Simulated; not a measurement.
**Single-point calculation of WS2**

System: WS2 (R3m, 9 atoms in the cell).
Method: DFT r2SCAN, scalar-relativistic, plane waves, PAW, no spin polarisation.

The structure derives from a Materials Project entry. It belongs to a series of runs on one base structure; here: band edges sought over the zone.

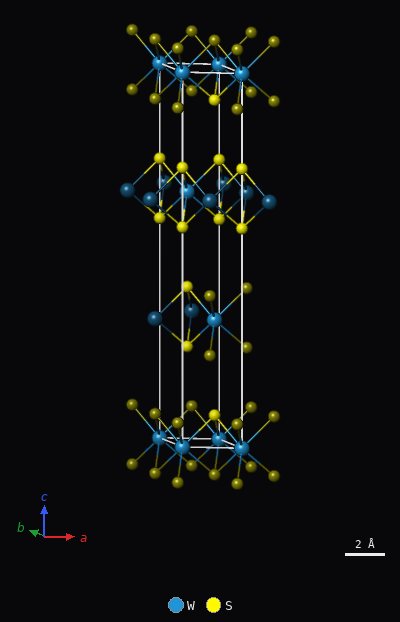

The structure (ball-and-stick view of the cell of the calculation, seen slightly off an axis; neighbours outside the cell are drawn fainter). An atom can appear more than once, as a periodic image. Near neighbours in the periodic cell (some may lie outside the picture): W has 6 S at 2.40 Å; S has 3 W at 2.40 Å.

Input file
```yaml
crystal:
  lattice:
    - [3.1344955208, 0.0, 0.0]
    - [-1.5672477604, 2.7145527491, 0.0]
    - [0.0, 0.0, 19.8400292915]
  atoms:
    - { symbol: W, position: [0.6666666667, 0.3333333333, 0.3326590733] }
    - { symbol: W, position: [0.3333333333, 0.6666666667, 0.6659924067] }
    - { symbol: W, position: [0.0, 0.0, 0.99932574] }
    - { symbol: S, position: [0.3333333333, 0.6666666667, 0.2532358551] }
    - { symbol: S, position: [0.6666666667, 0.3333333333, 0.0787384049] }
    - { symbol: S, position: [0.0, 0.0, 0.5865691884] }
    - { symbol: S, position: [0.3333333333, 0.6666666667, 0.4120717383] }
    - { symbol: S, position: [0.6666666667, 0.3333333333, 0.9199025217] }
    - { symbol: S, position: [0.0, 0.0, 0.7454050716] }
basis:
  ecutwfc: 500
kpoints:
  mp_grid: { grid: [12, 12, 2] }
  band_path: { path: [VBM, CBM], npoints: 2 }
hamiltonian:
  xc: r2scan
scf:
  occupations: { method: gaussian, width: 0.02 }
output:
  forces: true
  stress: true
  eigenvalues: true
checkpoint:
  read: start.run
  write: ck
  compress: false
  write_wavefunctions: false
  write_every: 100000
```

Run on 1 thread of Intel Xeon @ 2.50GHz (Skylake/Cascade Lake), 189 GiB of memory available, shared host.

Command:
```bash
dft run input.yaml --threads 1 --pin off --max-ram 2560MiB --backend cpu --events-out ev --progress --plain --runs-dir out
```

What the program printed
```
Engine: dft, x86_64-unknown-linux-gnu
Pseudopotentials: kind: paw
Pseudopotential: W, paw, valence charge 14, recommended cutoff 500 eV (meta_gga), W.paw
Pseudopotential: S, paw, valence charge 6, recommended cutoff 500 eV (meta_gga), S.paw
Functional definition: r2SCAN
  parameter k0 = 0.174
  parameter k1 = 0.065
  parameter a1 = 4.9479
  exchange = r2scan_x(k0 = k0, k1 = k1, a1 = a1)
  correlation = r2scan_c
Crystal: 9 atoms, lattice volume = 168.814 Å³
Basis set: ecut = 500 eV, 4273 PW (Γ), exchange–correlation on 96×96×600 points (64 copies of the dense FFT grid, shifted against one another)
Bands: 48, of which v1, the nominal top of the filled ones, is band 39 counted from 1 (38 counted from 0)
Symmetry: 18 space group operations
Space group: R3m (ITA 160), of the structure as read, at distance tolerance 5.5e-5 Å
k-points: 38 of 288 (time reversal used)
Non-local potential: W, projectors of the file, l = 0: 3, l = 1: 2, l = 2: 2, l = 3: 1
Non-local potential: S, projectors of the file, l = 0: 2, l = 1: 2, l = 2: 2
PAW form: soft (Blöchl's): semilocal exchange-correlation on the pseudo side does not see the compensation charge
PAW frozen core: W, regenerated for the run's functional (the file was generated under x = pbe(κ = 0.804, μ = 0.2195149727645171), c = pbe(β = 0.06672455060314922))
PAW frozen core: S, regenerated for the run's functional (the file was generated under x = pbe(κ = 0.804, μ = 0.2195149727645171), c = pbe(β = 0.06672455060314922))
PAW one-centre angular grid: W, 590 points (default); XC on 160 Gauss nodes
PAW one-centre angular grid: S, 302 points (default); XC on 160 Gauss nodes
Initial density: read from a saved state, or passed on in memory by an earlier SCF of this step, an earlier step, the calling program or the single point that the run made first
Stability of the state it starts from, as read at its close in the unpolarized treatment: not read negative (Ritz values of 1 − χ₀K, real part plus size of imaginary part, from 1.0 to 1.3, by its mixing steps under the symmetry group of the SCF that read it)
Initial wavefunctions: pseudopotential atomic-orbital guess
Functional: x = r2scan, c = r2scan; τ floored in thin density (d = 2e-4 eV/Å³)
iter 1 solved again at ethr=3.07e-7 eV; its pass at ethr=3.10e-3 eV (dr2=2.39e-4 eV) is discarded
SCF iter   1: F=—  HF=-36634.879636 eV  |F-HF|=—  |Δ(HF+E_count)|=         —  Δρ=8.65e-7  dr2=1.14e-9  dr2_τ=6.35e-11  ethr=3.07e-7  ⟨swp⟩=4.1  Hψ=13282  notcnv=0
eigensolver tolerance schedule: the retry pair's looser diagonalisation over-reported the residual by 210775.41 of it (diagonalisation noise at an unbounded share of the residual, at the tolerance the schedule requests for it); recorded, not acted on — ethr = c·dr2/N_el stays at c = 1.0e-1
preconditioner: auto → Resta (q_TF=auto, 2.399 Å⁻¹)  ε∞=6.5  [insulator: Δε(μ)=1.496 eV  Ē_g=8.948 eV  σ=0.020 eV  W_gap=1.00  n_scr=32 (ndim 8)  ℏωp=21.0 eV  f_vac=0.060  D(μ)=0.00/eV (n_scr^D=0)  ε∞_Penn≈6.5]
SCF iter   2: F=—  HF=-36634.879503 eV  |F-HF|=—  |Δ(HF+E_count)|=   1.32e-4  Δρ=3.42e-7  dr2=2.01e-10  dr2_τ=5.01e-11  ethr=1.46e-12  ⟨swp⟩=8.8  Hψ=9321  notcnv=0
SCF iter   3: F=-36634.879503 eV  HF=-36634.879503 eV  |F-HF|=3.64e-11  |Δ(HF+E_count)|=  4.37e-11  Δρ=2.31e-7  dr2=7.10e-11  dr2_τ=4.69e-12  ethr=1.00e-12  ⟨swp⟩=1.0  Hψ=3800  notcnv=0
SCF 1 converged in 3 iterations: F = -36634.879503 eV  dr2 = 7.10e-11
  greatest PAW one-centre occupation: 0.999 electrons in one spin orbital (limit 2), on the W atom at site 2 (counted from 0), in its partial waves of l = 0
NSCF: frozen V_eff on 34 k-points
NSCF: frozen V_eff on 34 k-points
NSCF: frozen V_eff on 34 k-points
NSCF: frozen V_eff on 34 k-points
NSCF: frozen V_eff on 15 k-points
NSCF: frozen V_eff on 26 k-points
NSCF: frozen V_eff on 26 k-points
NSCF: frozen V_eff on 16 k-points
NSCF: frozen V_eff on 11 k-points
NSCF: frozen V_eff on 19 k-points
NSCF: frozen V_eff on 10 k-points
NSCF: frozen V_eff on 3 k-points
SCF converged after 3 iterations
Free energy (F): -36634.879503 eV
Harris-Foulkes:  -36634.879503 eV  (|F-HF|=3.64e-11)
Internal energy: -36634.879503 eV  (E = F + TS)
E sigma→0 (E₀):  -36634.879503 eV
Fermi energy:    11.103395 eV
--- Per-component energies (eV) ---
  E_band       = -693.189969
  E_kinetic    = 2004.349782
  E_local      = -6206.344028  (includes V_loc(G=0)·N_el)
  E_nonlocal   = 173.409189
  E_hartree    = 2525.889757
  E_xc         = -1301.618052
  E_vxc        = -1352.409541  (∫ρ·V_xc dr)
  E_paw        = -29436.831978  (= ΣΔE_a)
  E_vpaw       = -431.006540  (= ΣTr[D̂ρ^β])
  E_aug_tail   = -0.000143  (compensation charges beyond the density's cutoff)
  E_vtau       = 67.031883  (kinetic-family band-sum trace: ∫τ·v_τ [+ j·A + Jᵃ·Aᵃ] dr)
  E_ewald      = -4391.311585
  E_core_change = -2.422447  (= ΣΔE_core)
  E_smearing   = -0.000000  (= −TS)
  E_closure    = 0.000000  (closes the sum)
  Σ components = -36634.879503   (vs F -36634.879503, Δ=0.00e0)
--- Forces (eV/Å), atoms counted from 1 ---
  atom   1  W     -0.00000000     0.00000000     0.00003146
  atom   2  W     -0.00000000     0.00000000     0.00003146
  atom   3  W      0.00000000     0.00000000     0.00003146
  atom   4  S      0.00000000    -0.00000000     0.00007056
  atom   5  S     -0.00000000     0.00000000    -0.00009543
  atom   6  S      0.00000000    -0.00000000     0.00007056
  atom   7  S      0.00000000     0.00000000    -0.00009543
  atom   8  S     -0.00000000    -0.00000000     0.00007056
  atom   9  S     -0.00000000     0.00000000    -0.00009543
  max |Σ_I F_I| component: 1.98e-5 eV/Å
--- Stress (GPa, compression-positive) ---
        4.590255       0.000000       0.000000
        0.000000       4.590255      -0.000000
        0.000000      -0.000000       0.000436
  P = ⅓ Tr σ = 3.0603 GPa (30.603 kbar)
--- Band table (eV; the first three rows and the last of 38) ---
  k-point 0: bands = ["-65.8234", "-65.8234", "-65.8234", "-29.4959", "-29.4959", "-29.4959", "-29.2830", "-29.2830", "-29.2830", "-29.2830", "-29.2830", "-29.2830", "-5.6902", "-5.6204", "-5.6204", "-3.9602", "-3.9602", "-3.8192", "2.9137", "3.3278", "3.3278", "7.0411", "7.0411", "7.0411", "7.0411", "7.0454", "7.0454", "7.2161", "7.2161", "8.3536", "8.3536", "8.3630", "8.3630", "8.3630", "8.3630", "8.4116", "9.4029", "10.2053", "10.2053", "13.1823", "13.1823", "13.2078", "13.2078", "13.2078", "13.2078", "13.2947", "13.2947", "13.2947"]
  k-point 1: bands = ["-65.8234", "-65.8234", "-65.8234", "-29.4959", "-29.4959", "-29.4959", "-29.2830", "-29.2830", "-29.2830", "-29.2830", "-29.2830", "-29.2830", "-5.6679", "-5.6679", "-5.5949", "-4.0087", "-3.8656", "-3.8656", "3.0417", "3.0417", "3.4927", "6.9054", "7.0396", "7.0396", "7.0440", "7.0440", "7.0440", "7.0440", "7.9099", "7.9099", "8.3568", "8.3568", "8.3568", "8.3568", "8.3661", "8.3661", "9.7849", "9.7849", "10.3558", "13.1899", "13.1899", "13.1899", "13.1899", "13.2201", "13.2201", "13.2778", "13.2778", "13.3218"]
  k-point 2: bands = ["-65.8219", "-65.8219", "-65.8219", "-29.4905", "-29.4905", "-29.4905", "-29.3117", "-29.3117", "-29.3117", "-29.2896", "-29.2896", "-29.2896", "-5.5639", "-5.4942", "-5.4942", "-3.9116", "-3.9115", "-3.7752", "3.0641", "3.4765", "3.4767", "6.7220", "6.7261", "6.7300", "6.9620", "6.9622", "7.1614", "7.1651", "7.1683", "7.6552", "8.1569", "8.1620", "8.1712", "8.3987", "8.4116", "8.8446", "9.4073", "10.0923", "10.0943", "12.9548", "13.0408", "13.0801", "13.1297", "13.1385", "13.1439", "13.1570", "13.1937", "13.2189"]
  k-point 37: bands = ["-65.7972", "-65.7972", "-65.7972", "-29.5922", "-29.5922", "-29.5922", "-29.5532", "-29.5532", "-29.5532", "-29.4059", "-29.4059", "-29.4059", "-2.9251", "-2.9251", "-2.9251", "-2.8878", "-2.8878", "-2.8878", "3.8434", "3.8434", "3.8434", "4.2914", "4.2914", "4.2914", "5.2108", "5.2108", "5.2108", "5.8834", "5.8834", "5.8834", "6.4864", "6.4864", "6.4864", "7.3673", "7.3673", "7.3673", "9.9928", "9.9928", "9.9928", "12.1381", "12.1381", "12.1381", "13.4258", "13.4258", "13.4258", "14.3809", "14.3809", "14.3809"]
```

Results in brief

```tsv
quantity	value
outcome	converged
space group (tolerance 0.01 Å)	R3m (160)
electrons treated	78
free energy	−36634.8795 eV
Fermi energy	11.103 eV
gap on the k-point mesh	1.50 eV
gap on the band path	1.49 eV
pressure	3.06 GPa
largest force (length of the vector)	under 0.001 eV/Å
wall time	4.5 min
peak memory	0.83 GiB
```

Spin–orbit coupling is left out, which matters for W.
